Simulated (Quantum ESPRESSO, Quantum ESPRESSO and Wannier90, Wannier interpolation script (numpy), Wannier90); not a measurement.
# Strain and the Hall conductivities of TaC

Aim: follow the Hall conductivities of TaC as the cell is strained.

Main program and level: Quantum ESPRESSO and Wannier90; PBE, plane waves, spinors with spin–orbit coupling; Wannier interpolation.

The database entry behind the starting cell differs from later determinations by our own check (0.1 to 0.3 % short, probably kX units), so it need not match the best structure at ambient conditions.

## Step 1: The structure

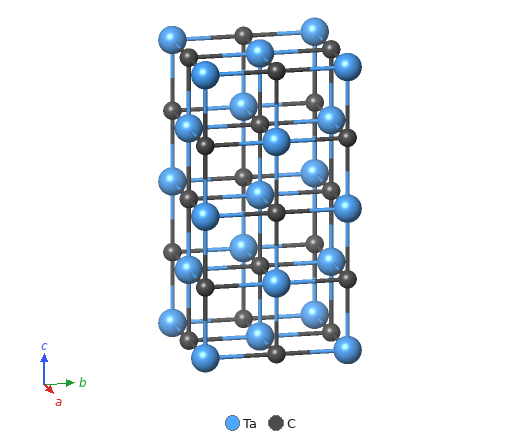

The cell as given, slightly off an axis (tantalum blue, carbon dark grey). 1×1×2 cells are drawn. This picture shows the conventional cell, with its axes. Some periodic images of atoms are drawn too.

As a file:

```cif
data_structure
_symmetry_space_group_name_H-M 'Fm-3m'
_symmetry_Int_Tables_number 225
_cell_length_a 4.4460
_cell_length_b 4.4460
_cell_length_c 4.4460
_cell_angle_alpha 90.000
_cell_angle_beta 90.000
_cell_angle_gamma 90.000
_cell_volume 87.88
loop_
_atom_site_label
_atom_site_type_symbol
_atom_site_symmetry_multiplicity
_atom_site_Wyckoff_symbol
_atom_site_fract_x
_atom_site_fract_y
_atom_site_fract_z
_atom_site_occupancy
Ta1 Ta 4 a 0.00000 0.00000 0.00000 1
C1 C 4 b 0.50000 0.00000 0.00000 1
```

The cell is taken from the Crystallography Open Database. 

## Step 2: Self-consistent run, Quantum ESPRESSO

Without spin–orbit coupling the spin Hall conductivity of a non-magnetic crystal vanishes, so the run uses two-component states. It also sets the energy scale for the windows of the Wannier step.

The input, scf.in:

```
&control
  calculation = 'scf', prefix = 'w', outdir = './tmp', pseudo_dir = './pseudo'
/
&system
  ibrav = 0, nat = 2, ntyp = 2
  ecutwfc = 70
  occupations = 'smearing', smearing = 'fd', degauss = 0.003675
  nbnd = 37
  noncolin = .true., lspinorb = .true.
/
&electrons
  conv_thr = 1e-09, mixing_beta = 0.4, mixing_mode = 'plain', electron_maxstep = 100
/
CELL_PARAMETERS angstrom
 0.00000000 2.22300000 2.22300000
 2.22300000 0.00000000 2.22300000
 2.22300000 2.22300000 0.00000000
ATOMIC_SPECIES
 Ta 1.0 Ta.upf
 C 1.0 C.upf
ATOMIC_POSITIONS crystal
 Ta 0.00000000 0.00000000 0.00000000
 C 0.50000000 0.50000000 0.50000000
K_POINTS automatic
 8 8 8 0 0 0
```

Launch:

```
OMP_NUM_THREADS=1 mpirun -n 4 pw.x -nk 4 -in scf.in > scf.out
```

Output:

```text
[excerpt: banner, timings and solver notes left out]
Program PWSCF v.7.5 starts
     bravais-lattice index     =            0
     lattice parameter (alat)  =       5.9409  a.u.
     unit-cell volume          =     148.2672 (a.u.)^3
     number of atoms/cell      =            2
     number of atomic types    =            2
     number of electrons       =        17.00
     number of Kohn-Sham states=           37
[...]
Called by electrons:
     Called by c_bands:
     Called by *egterg:
     Called by h_psi:
                                        0.00s GPU  (     293 calls)
     General routines
     Parallel routines
=------------------------------------------------------------------------------=
   JOB DONE.
=------------------------------------------------------------------------------=
=------------------------------------------------------------------------------=
   JOB DONE.
=------------------------------------------------------------------------------=
[key lines of the parts left out:]
!    total energy              =    -142.60016303 Ry
the Fermi energy is    20.2112 ev
convergence has been achieved in   9 iterations
```

Elapsed: 9.4 s, on 4 MPI ranks of Arm Neoverse V2, shared host; 37 s of CPU time.

This step gave:

| Quantity | Value |
| --- | --- |
| Fermi energy | 20.21 eV |

The run, held to time reversal, converged; its Fermi energy lies at 20.21 eV on this program's zero.

## Step 3: States on the Wannier mesh

This interface needs every point of a uniform mesh, without symmetry, and many empty states for the outer window.

The input, nscf.in:

```
&control
  calculation = 'nscf', prefix = 'w', outdir = './tmp', pseudo_dir = './pseudo', verbosity = 'low'
/
&system
  ibrav = 0, nat = 2, ntyp = 2
  ecutwfc = 70
  occupations = 'smearing', smearing = 'fd', degauss = 0.003675
  nbnd = 62
  noncolin = .true., lspinorb = .true.
  nosym = .true., noinv = .true.
/
&electrons
  conv_thr = 1e-09, mixing_beta = 0.4, mixing_mode = 'plain', electron_maxstep = 100, diago_full_acc = .true.
/
CELL_PARAMETERS angstrom
 0.00000000 2.22300000 2.22300000
 2.22300000 0.00000000 2.22300000
 2.22300000 2.22300000 0.00000000
ATOMIC_SPECIES
 Ta 1.0 Ta.upf
 C 1.0 C.upf
ATOMIC_POSITIONS crystal
 Ta 0.00000000 0.00000000 0.00000000
 C 0.50000000 0.50000000 0.50000000
K_POINTS crystal
125
 0.0000000000 0.0000000000 0.0000000000 0.00800000
 0.0000000000 0.0000000000 0.2000000000 0.00800000
 0.0000000000 0.0000000000 0.4000000000 0.00800000
 ... (the rest of the uniform mesh)
```

Launch:

```
OMP_NUM_THREADS=1 mpirun -n 4 pw.x -nk 4 -in nscf.in > nscf.out
```

Output:

```text
[excerpt: banner, timings and solver notes left out]
[banner, memory and clock lines left out]
     bravais-lattice index     =            0
     lattice parameter (alat)  =       5.9409  a.u.
     unit-cell volume          =     148.2672 (a.u.)^3
     number of atoms/cell      =            2
     number of atomic types    =            2
     number of electrons       =        17.00
     number of Kohn-Sham states=           62
     kinetic-energy cutoff     =      70.0000  Ry
     charge density cutoff     =     280.0000  Ry
[...]
Dense  grid:    11791 G-vectors     FFT dimensions: (  32,  32,  32)
     The potential is recalculated from file :
     ./tmp/w.save/charge-density
     Starting wfcs are   28 randomized atomic wfcs +   34 random wfcs
     Band Structure Calculation
     End of band structure calculation
     Number of k-points >= 100: set verbosity='high' to print the bands.
     the Fermi energy is    19.9898 ev
     (compare with:    20.2112 eV, computed in scf)
     XML data file, pseudopotentials, collected wavefunctions
                                        0.00s GPU  (    1323 calls)
                                        0.00s GPU  (    1323 calls)
```

Elapsed: 59 s, on 4 MPI ranks; 3.9 min of CPU time.

## Step 4: Overlaps, projections and spin matrices

Overlaps between neighbouring points give spreads and the position operator; the spin matrices serve the spin current.

The input, pw2wan.in:

```
&inputpp
  outdir = './tmp', prefix = 'w', seedname = 'w'
  write_mmn = .true., write_amn = .true., write_spn = .true., spn_formatted = .true.
/
```

Launch:

```
OMP_NUM_THREADS=1 mpirun -n 4 pw2wannier90.x -in pw2wan.in > pw2wannier90.out
```

Output:

```text
[excerpt: banner, timings and solver notes left out]
[banner, memory and clock lines left out]
     Reading nscf_save data
     ./tmp/w.save/
     IMPORTANT: XC functional enforced from input :
     Exchange-correlation= PBE
                           (   1   4   3   4   0   0   0)
     Any further DFT definition will be discarded
     Please, verify this is what you really want
     Reading collected, re-writing distributed wavefunctions
      Spin CASE ( non-collinear )
  Wannier mode is: standalone
  -----------------
  *** Reading nnkp
  -----------------
[...]
0.000000    0.000000    0.000000  1  1  1    1.000000
[... cut ...]
  *** Compute  A projections
  Number of local k points =      125
  AMN calculated
  ---------------
  *** Compute  M
  ---------------
  Number of local k points =      125
  MMN calculated
  ------------------
  *** Compute  Spin
  ------------------
  Number of local k points =      125
  SPIN calculated
  *** Orbital terms are not computed
  *** SHC terms are not computed
  ----------------
  *** Write bands
  ----------------
  *** Plot info is not printed
  *** Parity info is not printed
  ------------
  *** Stop pp
  ------------
     Internal routines:
     Internal routines:
```

Wall time 18 s (4 MPI ranks).

## Step 5: Wannier90

The subspace is chosen for smoothness across the zone with the frozen states kept; with no localisation steps the functions are the projections of the trial orbitals on that subspace.

The input, w.win:

```
num_wann = 26
num_bands = 54
exclude_bands = 1-8
dis_win_max = 61.47
dis_froz_max = 23.21
dis_num_iter = 100
dis_conv_tol = 1e-7
dis_mix_ratio = 0.8
num_iter = 0
conv_tol = 1e-6
conv_window = 4
num_print_cycles = 50
guiding_centres = true
spinors = true
spn_formatted = true
write_u_matrices = true
begin projections
f=0.000000,0.000000,0.000000:s;p;d
f=0.500000,0.500000,0.500000:s;p
end projections
begin unit_cell_cart
ang
 0.00000000 2.22300000 2.22300000
 2.22300000 0.00000000 2.22300000
 2.22300000 2.22300000 0.00000000
end unit_cell_cart
begin atoms_frac
Ta 0.00000000 0.00000000 0.00000000
C 0.50000000 0.50000000 0.50000000
end atoms_frac
mp_grid = 5 5 5
begin kpoints
 0.0000000000 0.0000000000 0.0000000000
 0.0000000000 0.0000000000 0.2000000000
 0.0000000000 0.0000000000 0.4000000000
 ... (the rest of the uniform mesh)
end kpoints
```

Launch:

```
OMP_NUM_THREADS=1 mpirun -n 4 wannier90.x w > wannier90.out
```

Output:

```text
[excerpt: banners, tables of k-points and intermediate centres left out]
                                    SYSTEM
                                    ------
                              Lattice Vectors (Ang)
                    a_1     0.000000   2.223000   2.223000
                    a_2     2.223000   0.000000   2.223000
                    a_3     2.223000   2.223000   0.000000
                   Unit Cell Volume:      21.97093  (Ang^3)
                        Reciprocal-Space Vectors (Ang^-1)
                    b_1    -1.413222   1.413222   1.413222
[...]
 All done: wannier90 exiting
```

Wannier90's subspace iteration was stopped at its cap, which is common practice; the check of the interpolation is the first test of the model.

This step gave:

```
gauge-invariant spread : 20.11 Å²
diagonal spread        : 5.42e-4 Å²
off-diagonal spread    : 15.45 Å²
total spread           : 35.56 Å²
```

Interpolated by postw90 (geninterp) along a path through the zone, the model misses the run's bands near the Fermi energy by 28 meV r.m.s. (113 meV at most).

## Step 6: Interpolation on dense meshes

The spin Berry curvature peaks sharply where spin–orbit coupling splits states near the Fermi energy, so the sum is repeated on finer meshes, and a temperature smooths the occupation step.

A script takes Wannier90's subspace and gauge as they are, with no iterations of its own, and reads the exact spin matrices. Pairs of states closer than 0.02 eV are damped in the spin and orbital sums (the key broadening serves the optics alone). Meshes are rounded to multiples of the Wannier mesh, and the results are averaged over the point group, which imposes its zeros and equalities. The key l_leaves_out drops the listed p shells from the orbital operator. 

The input, berry.in:

```
seed = w
model = wannier90
reduce_mesh = true
fermi_energy = 20.21118
temperature = 300
threads = 4
electrons = 9
meshes = 30 30 30  65 65 65  100 100 100
outer_window = 4.98 61.47
frozen_window = 4.98 23.21
l_leaves_out = 2  # p shells of the metals
broadening = 0.2
```

Launch:

```
python berry.py berry.in
```

Output:

```text
Wannier interpolation of Berry-phase quantities

 bands 54, functions 26, k-points 125 (5 5 5), neighbours 8
 states in the outer window: 46 to 52; frozen: 10 to 18
 subspace: Omega_I = 20.1125 A^2 [...]; least singular value of the projections 4.09e-02; [...]; share on the trial orbitals 0.9720
 total spread 35.5628 A^2
   n      centre (A)                     spread (A^2)
   1    0.0000    0.0000    0.0000     2.1621
   2    0.0000    0.0000    0.0000     2.1621
   3    0.0000    0.0000    0.0000     2.3178
   4    0.0000    0.0000    0.0000     2.3178
   5    0.0000    0.0000    0.0000     2.3178
   6    0.0000    0.0000    0.0000     2.3178
[...]
sums are averaged over 96 operations of the point group (48 with time reversal)
 Fermi level of the model for 9 electrons at 300 K: 20.0273 eV (-184 meV from the typed one)
 model ready after 3 s

 anomalous Hall conductivity at the Fermi level (S/cm)
   mesh            T = 0: yz          zx          xy    |  T: yz          zx          xy       seconds   points summed
   30   30   30          0.0         0.0         0.0  |         0.0         0.0         0.0       7.7     27000
   65   65   65          0.0         0.0         0.0  |         0.0         0.0         0.0       3.1     10500
  100  100  100          0.0         0.0         0.0  |         0.0         0.0         0.0       9.0     32000
 mesh 30 30 30: spin Hall z:xy x:yz y:zx    -251.5    -251.5    -251.5; orbital    2131.5    2131.5    2131.5; Nernst   0.000   0.000   0.000
 mesh 65 65 65: spin Hall z:xy x:yz y:zx    -254.3    -254.3    -254.3; orbital    2130.6    2130.6    2130.6; Nernst   0.000   0.000   0.000
 mesh 100 100 100: spin Hall z:xy x:yz y:zx    -252.4    -252.4    -252.4; orbital    2129.5    2129.5    2129.5; Nernst   0.000   0.000   0.000
 largest part removed by the averaging on the shifted mesh 30 30 30 (noise of model and mesh): ahc 0, shc 15, ohc 39

 at the Fermi level, T = 300 K: states below 9.000, density of states 0.630 /eV a cell
[...]
plasma energies xx yy zz (eV):    8.193    8.193    8.193
[...]
spin Hall conductivity ((hbar/e) S/cm); rows current, columns field
   x         0.0        0.0        0.0
             0.0        0.0     -252.4
             0.0      252.4        0.0
   y         0.0        0.0      252.4
             0.0        0.0        0.0
          -252.4        0.0        0.0
   z         0.0     -252.4        0.0
           252.4        0.0        0.0
             0.0        0.0        0.0
 orbital (atom-centred) Hall conductivity ((hbar/e) S/cm); rows current, columns field
   x         0.0        0.0        0.0
             0.0        0.0     2129.5
             0.0    -2129.5        0.0
   y         0.0        0.0    -2129.5
             0.0        0.0        0.0
          2129.5        0.0        0.0
   z         0.0     2129.5        0.0
         -2129.5        0.0        0.0
             0.0        0.0        0.0
[...]
done after 23 s
```

Elapsed: 23 s, on 4 threads; peak memory 0.35 GiB; 86 s of CPU time.

Counting electrons on the dense mesh moves the Fermi energy by -184 meV from the typed one; the mesh and smearing of the self-consistent run and the miss of the model all enter. All sums of the script use the moved value.

The model follows the run's bands within 1.5 eV of the Fermi energy to 28 meV r.m.s. and 113 meV at worst, inside the 50 and 400 meV that were set as limits.

On the meshes from coarse to fine the spin Hall component z:xy at 300 K reads -252, -254 and -252 (hbar/e) S/cm. The last step changes it by under 1 %, so at the Fermi energy the sum has settled for this model.

T = 300 K, mesh [100, 100, 100]. Table of spin Hall conductivity, z:xy = x:yz = y:zx by shift of the Fermi energy, zero at the neutral filling:

```csv
shift of the Fermi energy (eV),"spin Hall conductivity, z:xy = x:yz = y:zx ((hbar/e) S/cm)"
-1.4,-363
-1.2,-299
-1.0,-265
-0.8,-361
-0.6,-301
-0.4,-262
-0.2,-253
0.0,-252
0.2,-259
0.4,-274
0.6,-296
0.8,-329
1.0,-376
1.2,-402
1.4,-395
```

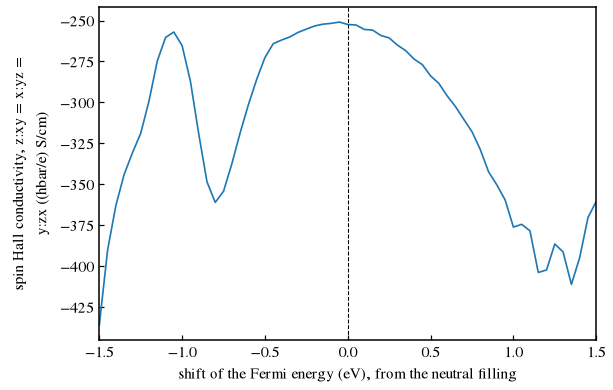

Spin Hall conductivity, z:xy = x:yz = y:zx, plotted against shift of the Fermi energy.

## Step 7: Self-consistent run, Quantum ESPRESSO

The cell is changed (axial strain -0.040, counted from the unstrained cell), and the chain is run anew.

The cell differs from the one that the last finished run ended in (a 3.144 → 3.115 Å, b 3.144 → 3.115 Å, c 3.144 → 3.209 Å, α 60.0 → 59.0°, β 60.0 → 59.0°, γ 60.0 → 62.0°).

scf.in, as its differences from that of step 2:

```diff
@@ -14,5 +14,5 @@
 CELL_PARAMETERS angstrom
- 0.00000000 2.22300000 2.22300000
- 2.22300000 0.00000000 2.22300000
- 2.22300000 2.22300000 0.00000000
+ 0.00000000 2.26883987 2.13408000
+ 2.26883987 0.00000000 2.13408000
+ 2.26883987 2.26883987 0.00000000
 ATOMIC_SPECIES
```

Launch:

```
OMP_NUM_THREADS=1 mpirun -n 4 pw.x -nk 4 -in scf.in > scf.out
```

Output:

```text
[excerpt: banner, timings and solver notes left out]
[banner, memory and clock lines left out]
     bravais-lattice index     =            0
     lattice parameter (alat)  =       5.8861  a.u.
     unit-cell volume          =     148.2672 (a.u.)^3
     number of atoms/cell      =            2
     number of atomic types    =            2
     number of electrons       =        17.00
     number of Kohn-Sham states=           37
[...]
The total energy is F=E-TS. E is the sum of the following terms:
     one-electron contribution =      -8.64191396 Ry
     hartree contribution      =      14.49169633 Ry
     xc contribution           =     -34.08672396 Ry
     ewald contribution        =    -114.35402663 Ry
     convergence has been achieved in   9 iterations
     XML data file, charge density, pseudopotentials, collected wavefunctions
                                        0.00s GPU  (     557 calls)
                                        0.00s GPU  (     557 calls)
[key lines of the parts left out:]
!    total energy              =    -142.59148256 Ry
the Fermi energy is    20.0399 ev
```

It took 20 s on 4 MPI ranks.

Numbers from this step:

```
Fermi energy : 20.04 eV
```

The run, held to time reversal, converged; its Fermi energy lies at 20.04 eV on this program's zero.

## Step 8: Wannier90

Wannier90 is run for this member, with no localisation steps.

w.win, as its differences from that of step 5:

```diff
@@ -3,4 +3,4 @@
 exclude_bands = 1-8
-dis_win_max = 61.47
-dis_froz_max = 23.21
+dis_win_max = 60.46
+dis_froz_max = 23.04
 dis_num_iter = 100
@@ -22,5 +22,5 @@
 ang
- 0.00000000 2.22300000 2.22300000
- 2.22300000 0.00000000 2.22300000
- 2.22300000 2.22300000 0.00000000
+ 0.00000000 2.26883987 2.13408000
+ 2.26883987 0.00000000 2.13408000
+ 2.26883987 2.26883987 0.00000000
 end unit_cell_cart
```

Launch:

```
OMP_NUM_THREADS=1 mpirun -n 4 wannier90.x w > wannier90.out
```

Output:

```text
[excerpt: banners, tables of k-points and intermediate centres left out]
                                    SYSTEM
                                    ------
                              Lattice Vectors (Ang)
                    a_1     0.000000   2.268840   2.134080
                    a_2     2.268840   0.000000   2.134080
                    a_3     2.268840   2.268840   0.000000
                   Unit Cell Volume:      21.97093  (Ang^3)
                        Reciprocal-Space Vectors (Ang^-1)
                    b_1    -1.384669   1.384669   1.472106
[...]
 All done: wannier90 exiting
```

Hardware: 4 MPI ranks.

Wannier90's subspace iteration was stopped at its cap, which is common practice; the check of the interpolation is the first test of the model.

Read from the output:

| Item | Value |
| --- | --- |
| gauge-invariant spread | 20.11 Å² |
| diagonal spread | 4.13e-4 Å² |
| off-diagonal spread | 15.42 Å² |
| total spread | 35.53 Å² |

Interpolated by postw90 (geninterp) along a path through the zone, the model misses the run's bands near the Fermi energy by 27 meV r.m.s. (101 meV at most).

(Continued in part 2 of 2.)

[Logs and program files are shortened in this print: banners, set-up blocks, solver, clock and traceback lines can be left out without a mark of their own.]

[Logs are printed without paths, hosts, clocks, repeated set-up lines and the standing remarks that a program may print on its own settings, such as how far it seeks lower states.]

[Hosts, paths, dates, database ids (printed as entryN), source tags and the programs' standing remarks are cut or masked in the printed files.]

[Where a cell is said to come from a database of computed structures, the database is the Materials Project.]

[Lattice constants of own cells that a recipe calls measured were typed without a cited source.]
